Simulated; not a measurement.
# SiC (F-43m): P_C, q = 0

Wanted: the geometry of P_C at charge 0 in SiC (F-43m), and the states that it brings. We take a cell of 54 host atoms with 1 C taken out and 1 P put in.

Program: an electronic-structure code. Level of theory: plane-wave PAW DFT, r2SCAN; relaxation and single points of a defect supercell. Results are calculated unless marked as measured.

## 1. Set-up

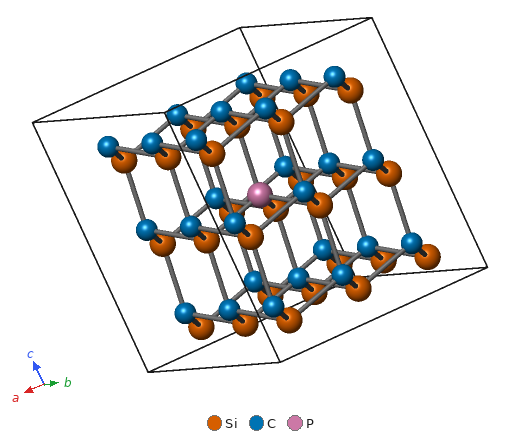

The cell as given, slightly off an axis (silicon orange, carbon blue, phosphorus pink).

The cell holds 54 atoms: 27 Si, 26 C and 1 P. Its edges and angles: a = 9.242 Å, b = 9.242 Å, c = 9.242 Å, α = 60.0°, β = 60.0°, γ = 60.0°. It derives from SiC (space group F-43m). Nearest the centre at fractional (0.417, 0.417, 0.417): P28 at 0.00 Å, Si29 at 1.89 Å, Si33 at 1.89 Å, Si45 at 1.89 Å, Si27 at 1.89 Å, C46 at 3.08 Å, C34 at 3.08 Å, C16 at 3.08 Å.

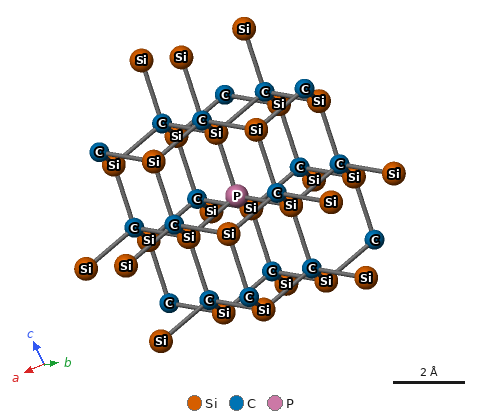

The atoms within 5 Å of the centre.

As a file:

```xyz
54
Lattice="0.0000 6.5349 6.5349 6.5349 0.0000 6.5349 6.5349 6.5349 0.0000" Properties=species:S:1:pos:R:3 pbc="T T T"
Si    0.0000    0.0000    0.0000
C     1.0891    1.0891    1.0891
Si    2.1783    2.1783    0.0000
C     3.2674    3.2674    1.0891
Si    4.3566    4.3566    0.0000
C     5.4457    5.4457    1.0891
Si    2.1783    0.0000    2.1783
C     3.2674    1.0891    3.2674
Si    4.3566    2.1783    2.1783
C     5.4457    3.2674    3.2674
Si    6.5349    4.3566    2.1783
C     7.6240    5.4457    3.2674
Si    4.3566    0.0000    4.3566
C     5.4457    1.0891    5.4457
Si    6.5349    2.1783    4.3566
C     7.6240    3.2674    5.4457
Si    8.7132    4.3566    4.3566
C     9.8023    5.4457    5.4457
Si    0.0000    2.1783    2.1783
C     1.0891    3.2674    3.2674
Si    2.1783    4.3566    2.1783
C     3.2674    5.4457    3.2674
Si    4.3566    6.5349    2.1783
C     5.4457    7.6240    3.2674
Si    2.1783    2.1783    4.3566
C     3.2674    3.2674    5.4457
Si    4.3566    4.3566    4.3566
P     5.4457    5.4457    5.4457
Si    6.5349    6.5349    4.3566
C     7.6240    7.6240    5.4457
Si    4.3566    2.1783    6.5349
C     5.4457    3.2674    7.6240
Si    6.5349    4.3566    6.5349
C     7.6240    5.4457    7.6240
Si    8.7132    6.5349    6.5349
C     9.8023    7.6240    7.6240
Si    0.0000    4.3566    4.3566
C     1.0891    5.4457    5.4457
Si    2.1783    6.5349    4.3566
C     3.2674    7.6240    5.4457
Si    4.3566    8.7132    4.3566
C     5.4457    9.8023    5.4457
Si    2.1783    4.3566    6.5349
C     3.2674    5.4457    7.6240
Si    4.3566    6.5349    6.5349
C     5.4457    7.6240    7.6240
Si    6.5349    8.7132    6.5349
C     7.6240    9.8023    7.6240
Si    4.3566    4.3566    8.7132
C     5.4457    5.4457    9.8023
Si    6.5349    6.5349    8.7132
C     7.6240    7.6240    9.8023
Si    8.7132    8.7132    8.7132
C     9.8023    9.8023    9.8023
```

The host's dielectric constants go in as inputs: 7.06 for the electrons alone, 10.43 with the ions, computed on the host (DFPT, PBEsol, on the r2SCAN cell), and a cell off the functional's own equilibrium shifts the ionic part.

The cell's shortest repeat is 9.2 Å.

The total moment is held at 1 μB.

## 2. Relaxing the atoms, r2SCAN

Each atom starts 0.05 Å or so off its site in a random direction: a symmetric start keeps its symmetry, and would miss off-centre moves and Jahn–Teller distortions. Forces are taken on a 2×2×2 shifted mesh. The electron count is odd, so at least one spin is unpaired; this run locks the moment at 1 μB.

File q0_M1.relax/input.yaml:

```yaml
crystal:
  lattice:
    - [0.0, 2.17829624, 2.17829624]
    - [2.17829624, 0.0, 2.17829624]
    - [2.17829624, 2.17829624, 0.0]
  atoms:
    - { symbol: Si, position: [0.0, 0.0, 0.0] }
    - { symbol: C, position: [0.25, 0.25, 0.25] }
  supercell: [3, 3, 3]
  defects: [{ substitution: { at: 27, symbol: P } }]
basis:
  ecutwfc: 500
  xc_grid: 2
hamiltonian:
  xc: r2scan
  pseudopotentials: { kind: paw, paw: { folder: soft_1 } }
kpoints:
  mp_grid: { grid: [2, 2, 2], shift: [0.5, 0.5, 0.5] }
magnetization:
  spin_polarized: true
  initial_magnetization: 1
  spin_locking: { lock_magnetization: hard }
scf:
  occupations: { method: fixed }
  max_iter: 60
output:
  forces: true
  charged_corrections: { epsilon: 7.06, static_epsilon: 10.43 }
relax:
  f_tol: 0.02
  max_steps: 80
  random_displacement: { amplitude: 0.05, seed: 6162 }
checkpoint:
  write: "../q0_M1.relax.run"
  compress: false
  write_wavefunctions: true
  write_every: 100000
```

Started as:

```sh
$ dft run input.yaml --threads 4 --pin off --max-ram 7536MiB --backend cpu --events-out ev --progress --plain --runs-dir out
```

Numbers of over 12 decimals in the logs are rounded to 6 here.

Output:

```text
[... repeated set-up lines and file paths are left out, and long positions are rounded to six places ...]
Warning: This run holds its total moment fixed (magnetization.spin_locking.lock_magnetization: hard) and mixes its density by anderson or broyden (scf.mixing.algorithm, typed or taken by auto). [...]
Engine: dft, x86_64-unknown-linux-gnu
Pseudopotentials: kind: paw
Pseudopotential: Si, paw, valence charge 4, recommended cutoff 500 eV (meta_gga), soft_1/Si.paw
Pseudopotential: C, paw, valence charge 4, recommended cutoff 500 eV (meta_gga), soft_1/C.paw
Pseudopotential: P, paw, valence charge 5, recommended cutoff 500 eV (meta_gga), soft_1/P.paw
Functional definition: r2SCAN
  parameter k0 = 0.174
  parameter k1 = 0.065
  parameter a1 = 4.9479
  exchange = r2scan_x(k0 = k0, k1 = k1, a1 = a1)
  correlation = r2scan_c
Crystal: 54 atoms, lattice volume = 558.142 Å³
Basis set: ecut = 500 eV, 14163 PW (Γ), exchange–correlation on 144×144×144 points (8 copies of the dense FFT grid, shifted against one another)
Bands: 163, of which v1, the nominal top of the filled ones, is band 109 counted from 1 (108 counted from 0)
Symmetry: 1 space group operations
k-points: 4 of 8 (time reversal used)
Non-local potential: Si, projectors of the file, l = 0: 2, l = 1: 2, l = 2: 1
Non-local potential: C, projectors of the file, l = 0: 2, l = 1: 2, l = 2: 1
Non-local potential: P, projectors of the file, l = 0: 2, l = 1: 2, l = 2: 1
PAW form: soft (Blöchl's): semilocal exchange-correlation on the pseudo side does not see the compensation charge
PAW frozen core: Si, regenerated for the run's functional (the file was generated under x = pbe(κ = 0.804, μ = 0.219515), c = pbe(β = 0.066725))
PAW frozen core: C, regenerated for the run's functional (the file was generated under x = pbe(κ = 0.804, μ = 0.219515), c = pbe(β = 0.066725))
PAW frozen core: P, regenerated for the run's functional (the file was generated under x = pbe(κ = 0.804, μ = 0.219515), c = pbe(β = 0.066725))
PAW one-centre angular grid: Si, 302 points (default); XC on 160 Gauss nodes
PAW one-centre angular grid: C, 302 points (default); XC on 219 of its mesh's 2255 points in the sphere
PAW one-centre angular grid: P, 302 points (default); XC on 160 Gauss nodes
Initial density: superposition of atomic densities (chi_scale 0.1, normalization cell)
Starting moments: Σ|m| = 1 μB on 54 of 54 sites
Initial wavefunctions: pseudopotential atomic-orbital guess
Functional: x = r2scan, c = r2scan; τ floored in thin density (d = 2e-4 eV/Å³)
SCF iter   1: F=—  HF=-24600.120937 eV  |F-HF|=—  |Δ(HF+E_count)|=         —  Δρ=7.21e-2 (↑7.10e-2 ↓7.21e-2)  dr2=1.41e2  dr2_τ=3.69e0  dr2_m=7.68e-3  M=1.000 μB ∫|m|=1.000 μB  β_m=1.20  ethr=3.10e-3  ⟨swp⟩=6.0  Hψ=4608  notcnv=0  defer=404
preconditioner: auto → Resta (q_TF=auto, 2.331 Å⁻¹)  ε∞=3.9  [insulator: Δε(μ)=0.021 eV  Ē_g=13.646 eV  n_scr=112 (ndim 8)  ℏωp=23.2 eV  f_vac=0.000  ε∞_Penn≈3.9]
spin=Collinear: Resta preconditioning applied to the charge; magnetization (m = ρ↑ − ρ↓) channel mixes plain (no charge-response kernel on spin).
SCF iter   2: F=—  HF=-24572.535107 eV  |F-HF|=—  |Δ(HF+E_count)|=    2.76e1  Δρ=4.18e-2 (↑4.18e-2 ↓4.18e-2)  dr2=4.62e1  dr2_τ=1.97e-1  dr2_m=2.41e-4  M=1.000 μB ∫|m|=1.026 μB  β_m=1.20  ethr=3.10e-3  ⟨swp⟩=3.0  Hψ=2302  notcnv=0  defer=418  κ⁻¹=1.0e0(r=1)
SCF iter   3: F=—  HF=-24563.862411 eV  |F-HF|=—  |Δ(HF+E_count)|=    8.67e0  Δρ=1.60e-2 (↑1.60e-2 ↓1.60e-2)  dr2=4.01e0  dr2_τ=1.84e-2  dr2_m=1.28e-4  M=1.000 μB ∫|m|=1.063 μB  β_m=1.20  ethr=3.10e-3  ⟨swp⟩=3.1  Hψ=2090  notcnv=0  defer=417  κ⁻¹=6.1e-2(r=2)
SCF iter   4: F=—  HF=-24564.174404 eV  |F-HF|=—  |Δ(HF+E_count)|=   3.12e-1  Δρ=1.04e-2 (↑1.04e-2 ↓1.04e-2)  dr2=1.42e0  dr2_τ=7.45e-3  dr2_m=5.35e-5  M=1.000 μB ∫|m|=1.060 μB  β_m=1.20  ethr=1.85e-3  ⟨swp⟩=2.9  Hψ=1863  notcnv=0  defer=420  κ⁻¹=3.8e-3(r=3)
SCF iter   5: F=—  HF=-24564.402838 eV  |F-HF|=—  |Δ(HF+E_count)|=   2.28e-1  Δρ=1.40e-3 (↑1.39e-3 ↓1.40e-3)  dr2=4.19e-2  dr2_τ=6.35e-4  dr2_m=8.34e-5  M=1.000 μB ∫|m|=1.048 μB  β_m=1.20  ethr=6.55e-4  ⟨swp⟩=3.6  Hψ=1681  notcnv=0  defer=420  κ⁻¹=7.2e-5(r=4)
SCF iter   6: F=—  HF=-24564.398844 eV  |F-HF|=—  |Δ(HF+E_count)|=   3.99e-3  Δρ=8.70e-4 (↑8.57e-4 ↓8.70e-4)  dr2=1.61e-2  dr2_τ=8.66e-5  dr2_m=2.76e-6  M=1.000 μB ∫|m|=1.047 μB  β_m=1.20  ethr=1.93e-5  ⟨swp⟩=3.8  Hψ=1614  notcnv=0  defer=420  κ⁻¹=6.7e-5(r=5)
SCF iter   7: F=—  HF=-24564.400800 eV  |F-HF|=—  |Δ(HF+E_count)|=   1.96e-3  Δρ=3.13e-4 (↑3.13e-4 ↓2.99e-4)  dr2=1.96e-3  dr2_τ=1.09e-5  dr2_m=7.95e-6  M=1.000 μB ∫|m|=1.047 μB  β_m=1.20  ethr=7.40e-6  ⟨swp⟩=4.0  Hψ=1833  notcnv=0  defer=420  κ⁻¹=3.3e-6(r=6)
SCF iter   8: F=—  HF=-24564.400575 eV  |F-HF|=—  |Δ(HF+E_count)|=   2.25e-4  Δρ=2.16e-4 (↑2.00e-4 ↓2.16e-4)  dr2=6.84e-4  dr2_τ=3.14e-6  dr2_m=3.62e-6  M=1.000 μB ∫|m|=1.047 μB  β_m=1.20  ethr=9.02e-7  ⟨swp⟩=2.1  Hψ=1886  notcnv=0  defer=420  κ⁻¹=2.4e-6(r=7)
SCF iter   9: F=—  HF=-24564.400844 eV  |F-HF|=—  |Δ(HF+E_count)|=   2.69e-4  Δρ=6.00e-5 (↑6.00e-5 ↓5.61e-5)  dr2=7.67e-5  dr2_τ=5.63e-7  dr2_m=5.43e-7  M=1.000 μB ∫|m|=1.047 μB  β_m=1.20  ethr=3.15e-7  ⟨swp⟩=2.0  Hψ=1798  notcnv=0  defer=420  κ⁻¹=2.7e-7(r=8)
SCF iter  10: F=—  HF=-24564.400847 eV  |F-HF|=—  |Δ(HF+E_count)|=   2.57e-6  Δρ=3.01e-5 (↑2.90e-5 ↓3.01e-5)  dr2=2.35e-5  dr2_τ=9.35e-8  dr2_m=8.64e-8  M=1.000 μB ∫|m|=1.047 μB  β_m=1.20  ethr=3.53e-8  ⟨swp⟩=2.4  Hψ=1748  notcnv=0  defer=420  κ⁻¹=2.5e-7(r=8)
SCF iter  11: F=—  HF=-24564.400845 eV  |F-HF|=—  |Δ(HF+E_count)|=   2.20e-6  Δρ=1.03e-5 (↑7.65e-6 ↓1.03e-5)  dr2=1.27e-6  dr2_τ=1.19e-8  dr2_m=1.09e-7  M=1.000 μB ∫|m|=1.047 μB  β_m=1.20  ethr=4.61e-9  ⟨swp⟩=5.0  Hψ=4257  notcnv=0  κ⁻¹=5.9e-7(r=8)
SCF iter  12: F=—  HF=-24564.400846 eV  |F-HF|=—  |Δ(HF+E_count)|=   1.14e-6  Δρ=6.30e-6 (↑6.30e-6 ↓5.10e-6)  dr2=6.40e-7  dr2_τ=3.54e-9  dr2_m=3.62e-8  M=1.000 μB ∫|m|=1.047 μB  β_m=1.20  ethr=5.85e-10  ⟨swp⟩=3.6  Hψ=3236  notcnv=0  κ⁻¹=1.6e-7(r=8)
SCF iter  13: F=-24564.400846 eV  HF=-24564.400846 eV  |F-HF|=9.26e-9  |Δ(HF+E_count)|=   3.08e-7  Δρ=4.30e-6 (↑4.30e-6 ↓3.56e-6)  dr2=3.07e-7  dr2_τ=1.50e-9  dr2_m=7.04e-9  M=1.000 μB ∫|m|=1.047 μB  ethr=2.95e-10  ⟨swp⟩=3.8  Hψ=3237  notcnv=0
SCF 1 converged in 13 iterations: F = -24564.400846 eV  dr2 = 3.07e-7
  greatest PAW one-centre occupation: 0.829 electrons in one spin orbital (limit 2), on the P atom at site 27 (counted from 0), in its partial waves of l = 0
relax step   1: F+E_penalty+E_count = -24564.40084621 eV  Δ(F+E_penalty+E_count) = +0.000e0 eV  max|allowed force component| = 8.653e0 eV/Å  Δτ_max = 0.0000 Å  (13 SCF iters, dr2 threshold 1.00e-5 eV, accepted)
[... the SCF cycles and remarks between the steps are left out from here to the last step ...]
relax step   2: F+E_penalty+E_count = -24569.69805131 eV  Δ(F+E_penalty+E_count) = -5.297e0 eV  max|allowed force component| = 2.208e0 eV/Å  Δτ_max = 0.1964 Å  (8 SCF iters, dr2 threshold 1.00e-4 eV, accepted)
relax step   3: F+E_penalty+E_count = -24570.54942546 eV  Δ(F+E_penalty+E_count) = -8.514e-1 eV  max|allowed force component| = 3.928e-1 eV/Å  Δτ_max = 0.1114 Å  (8 SCF iters, dr2 threshold 1.00e-4 eV, accepted)
relax step   4: F+E_penalty+E_count = -24570.57347886 eV  Δ(F+E_penalty+E_count) = -2.405e-2 eV  max|allowed force component| = 6.054e-2 eV/Å  Δτ_max = 0.0173 Å  (6 SCF iters, dr2 threshold 9.64e-6 eV, accepted)
SCF iter   1: F=—  HF=-24570.574448 eV  |F-HF|=—  |Δ(HF+E_count)|=         —  Δρ=1.03e-4 (↑9.92e-5 ↓1.03e-4)  dr2=2.29e-4  dr2_τ=3.23e-5  dr2_m=4.11e-7  M=1.000 μB ∫|m|=1.039 μB  β_m=1.20  ethr=1.28e-6  ⟨swp⟩=5.0  Hψ=2610  notcnv=0  defer=419
SCF iter   2: F=—  HF=-24570.574475 eV  |F-HF|=—  |Δ(HF+E_count)|=   2.65e-5  Δρ=7.28e-5 (↑7.21e-5 ↓7.28e-5)  dr2=1.10e-4  dr2_τ=1.96e-7  dr2_m=2.21e-8  M=1.000 μB ∫|m|=1.039 μB  β_m=1.20  ethr=1.05e-7  ⟨swp⟩=2.4  Hψ=1800  notcnv=0  defer=419  κ⁻¹=1.0e0(r=1)
SCF iter   3: F=—  HF=-24570.574455 eV  |F-HF|=—  |Δ(HF+E_count)|=   2.00e-5  Δρ=3.29e-5 (↑3.29e-5 ↓3.26e-5)  dr2=1.99e-5  dr2_τ=5.69e-8  dr2_m=9.61e-9  M=1.000 μB ∫|m|=1.039 μB  β_m=1.20  ethr=5.05e-8  ⟨swp⟩=2.2  Hψ=1534  notcnv=0  defer=419  κ⁻¹=2.1e-1(r=2)
SCF iter   4: F=—  HF=-24570.574235 eV  |F-HF|=—  |Δ(HF+E_count)|=   2.20e-4  Δρ=1.30e-5 (↑1.30e-5 ↓1.29e-5)  dr2=3.62e-6  dr2_τ=1.17e-8  dr2_m=1.30e-9  M=1.000 μB ∫|m|=1.039 μB  β_m=1.20  ethr=9.18e-9  ⟨swp⟩=2.2  Hψ=1591  notcnv=0  defer=419  κ⁻¹=8.1e-3(r=3)
SCF iter   5: F=—  HF=-24570.574236 eV  |F-HF|=—  |Δ(HF+E_count)|=   7.33e-7  Δρ=4.27e-6 (↑3.86e-6 ↓4.27e-6)  dr2=2.75e-7  dr2_τ=1.37e-9  dr2_m=2.40e-9  M=1.000 μB ∫|m|=1.039 μB  β_m=1.20  ethr=1.67e-9  ⟨swp⟩=2.2  Hψ=1694  notcnv=0  defer=419  κ⁻¹=6.6e-4(r=4)
SCF iter   6: F=—  HF=-24570.574236 eV  |F-HF|=—  |Δ(HF+E_count)|=   1.08e-7  Δρ=2.21e-6 (↑2.21e-6 ↓2.14e-6)  dr2=8.75e-8  dr2_τ=4.33e-10  dr2_m=4.98e-10  M=1.000 μB ∫|m|=1.039 μB  β_m=1.20  ethr=4.61e-11  ⟨swp⟩=4.0  Hψ=3755  notcnv=0  κ⁻¹=3.5e-4(r=5)
SCF iter   7: F=—  HF=-24570.574236 eV  |F-HF|=—  |Δ(HF+E_count)|=   2.29e-8  Δρ=6.25e-7 (↑6.25e-7 ↓5.88e-7)  dr2=5.41e-9  dr2_τ=4.19e-11  dr2_m=2.55e-10  M=1.000 μB ∫|m|=1.039 μB  β_m=1.20  ethr=4.03e-11  ⟨swp⟩=3.9  Hψ=3079  notcnv=0  κ⁻¹=5.3e-5(r=6)
SCF iter   8: F=-24570.574236 eV  HF=-24570.574236 eV  |F-HF|=5.42e-10  |Δ(HF+E_count)|=   3.34e-9  Δρ=3.39e-7 (↑3.25e-7 ↓3.39e-7)  dr2=1.97e-9  dr2_τ=9.84e-12  dr2_m=1.30e-11  M=1.000 μB ∫|m|=1.039 μB  ethr=2.49e-12  ⟨swp⟩=3.0  Hψ=2443  notcnv=0
SCF 5 converged in 8 iterations: F = -24570.574236 eV  dr2 = 1.97e-9
relax step   5: F+E_penalty+E_count = -24570.57423592 eV  Δ(F+E_penalty+E_count) = -7.571e-4 eV  max|allowed force component| = 8.240e-3 eV/Å  Δτ_max = 0.0037 Å  (8 SCF iters, accepted)
NSCF: frozen V_eff on 4 k-points
the band table was solved once a step of the walk had ended and its energy, with any forces and stress, was formed, with the checks that follow a solve (7667 applications of the Hamiltonian). They found nothing against the state; [...]
iter 1 solved again at ethr=1.00e-12 eV; its pass at ethr=3.10e-3 eV (dr2=1.97e-9 eV) is discarded
SCF iter   1: F=—  HF=-24570.574236 eV  |F-HF|=—  |Δ(HF+E_count)|=         —  Δρ=3.38e-7 (↑3.25e-7 ↓3.38e-7)  dr2=1.97e-9  dr2_τ=9.81e-12  dr2_m=1.27e-11  M=1.000 μB ∫|m|=1.039 μB  β_m=1.20  ethr=1.00e-12  ⟨swp⟩=2.0  Hψ=4445  notcnv=0
SCF iter   2: F=-24570.574236 eV  HF=-24570.574236 eV  |F-HF|=3.06e-10  |Δ(HF+E_count)|=  3.35e-10  Δρ=2.50e-7 (↑2.50e-7 ↓2.48e-7)  dr2=1.15e-9  dr2_τ=4.97e-12  dr2_m=3.43e-13  M=1.000 μB ∫|m|=1.039 μB  ethr=1.00e-12  ⟨swp⟩=1.4  Hψ=1339  notcnv=0
SCF 6 converged in 2 iterations: F = -24570.574236 eV  dr2 = 1.15e-9
NSCF: frozen V_eff on 4 k-points
the band table was solved once a step of the walk had ended and its energy, with any forces and stress, was formed, with the checks that follow a solve (4899 applications of the Hamiltonian). They found nothing against the state; [...]
SCF converged after 2 iterations
Stability not checked: this state was not tested for a lower state beside it, because the mixer in use, unlike msr1, does not test its closes by its own steps (another_mixer; see scf.mixing.algorithm and scf.lower_state_search)
Magnetization: 1.0000 μB (109.0000 up, 108.0000 down)
Absolute magnetization: 1.0431 μB (∫|ρ↑−ρ↓|, with the PAW one-centre terms)
Spin contamination: 0.0011 ħ² per cell (⟨S²⟩ above its minimum at these occupations)
Per-site moments (μB) at R_I (Å): [(0.00380285, 0.777676), (0.00459771, 0.778243), (0.00452273, 0.768340), [... 51 left out ...]
Free energy (F): -24570.574236 eV
Harris-Foulkes:  -24570.574236 eV  (|F-HF|=3.06e-10)
Internal energy: -24570.574236 eV  (E = F + TS)
E sigma→0 (E₀):  -24570.574236 eV
Fermi energy:    11.861008 (↑ 12.041991, ↓ 9.474742) eV
--- Per-component energies (eV) ---
  E_band       = 725.893478
  E_kinetic    = 3617.961880
  E_local      = -2507.721699  (includes V_loc(G=0)·N_el)
  E_nonlocal   = 1202.464172
  E_hartree    = 857.681961
  E_xc         = -2769.658461
  E_vxc        = -3195.450616  (∫ρ·V_xc dr)
  E_paw        = -17204.306624  (= ΣΔE_a)
  E_vpaw       = -254.926272  (= ΣTr[D̂ρ^β])
  E_aug_tail   = 0.000390  (compensation charges beyond the density's cutoff)
  E_vtau       = 148.201686  (kinetic-family band-sum trace: ∫τ·v_τ [+ j·A + Jᵃ·Aᵃ] dr)
  E_ewald      = -7764.197198
  E_core_change = -2.798657  (= ΣΔE_core)
  E_smearing   = -0.000000  (= −TS)
  E_closure    = 0.000000  (closes the sum)
  Σ components = -24570.574236   (vs F -24570.574236, Δ=0.00e0)
--- Forces (eV/Å), atoms counted from 1 ---
  atom   1  Si     0.00112705    -0.00203090    -0.00177796
  atom   2  C     -0.00154436    -0.00084802     0.00676981
  [... 9 atoms left out ...]
  atom  12  C     -0.00366531    -0.00090348     0.00484010
  [... 3 atoms left out ...]
  atom  16  C     -0.00365577     0.00099600     0.00510572
  [... 10 atoms left out ...]
  atom  27  Si     0.00232229    -0.00244203    -0.00135829
  atom  28  P      0.00096306    -0.00303011    -0.00323941
  atom  29  Si     0.00027876     0.00180381    -0.00192992
  atom  30  C     -0.00268067    -0.00336492    -0.00211735
  [... 2 atoms left out ...]
  atom  33  Si     0.00324642     0.00239101    -0.00329733
  atom  34  C     -0.00832857     0.00123696    -0.00204086
  [... 10 atoms left out ...]
  atom  45  Si     0.00053130     0.00471488     0.00558945
  atom  46  C     -0.00296560    -0.00574083    -0.00254138
  [... 8 atoms left out ...]
  max |Σ_I F_I| component: 5.64e-3 eV/Å
--- Band table (eV; the first three rows and the last of 8) ---
  k-point 0 ↑: bands = ["-6.6195", "-5.5210", "-4.8613", "-4.8611", [... 155 left out ...] "17.9662", "18.4129", "18.4154", "18.4155"]
  k-point 1 ↑: bands = ["-6.2499", "-5.8764", "-5.5112", "-5.1847", [... 155 left out ...] "18.1608", "18.1746", "18.2872", "18.3322"]
  [... further k-points left out ...]
--- Relaxed structure (5 steps of the walk, 5 accepted, 0 SCFs on fresh bases) ---
  F+E_penalty+E_count = -24570.57423592 eV   max|allowed force component| = 8.240e-3 eV/Å
  atoms:
    - { symbol: Si, position: [0.000342, 0.000525, -0.000110] }
    - { symbol: C, position: [0.083767, 0.083980, 0.083365] }
    [... 9 atoms left out ...]
    - { symbol: C, position: [0.079752, 0.417808, 0.753290] }
    [... 3 atoms left out ...]
    - { symbol: C, position: [0.079750, 0.753904, 0.417188] }
    [... 10 atoms left out ...]
    - { symbol: Si, position: [0.322701, 0.322868, 0.322230] }
    - { symbol: P, position: [0.416919, 0.417142, 0.416473] }
    - { symbol: Si, position: [0.323077, 0.323293, 0.698768] }
    - { symbol: C, position: [0.417604, 0.417780, 0.753332] }
    [... 2 atoms left out ...]
    - { symbol: Si, position: [0.323076, 0.699446, 0.322608] }
    - { symbol: C, position: [0.417576, 0.753967, 0.417167] }
    [... 10 atoms left out ...]
    - { symbol: Si, position: [0.699186, 0.323266, 0.322642] }
    - { symbol: C, position: [0.753760, 0.417773, 0.417166] }
    [... 8 atoms left out ...]
```

Run time: 2.5 min. Hardware: 4 threads of Intel Xeon 6975P-C (Granite Rapids), shared host; peak memory 3.3 GiB.

(Continued in part 2 of 2.)

[Logs are printed without paths, hosts, clocks, repeated set-up lines and the standing remarks that a program may print on its own settings, such as how far it seeks lower states.]

[Hosts, paths, dates, database ids (printed as entryN), source tags and the programs' standing remarks are cut or masked in the printed files.]

[A defect's name tells the site on which it was built; relaxed atoms can leave that site.]

[For some hosts the program warned that the k-mesh of the response run may be too coarse for force constants and the static dielectric constant; such warnings are not shown here.]
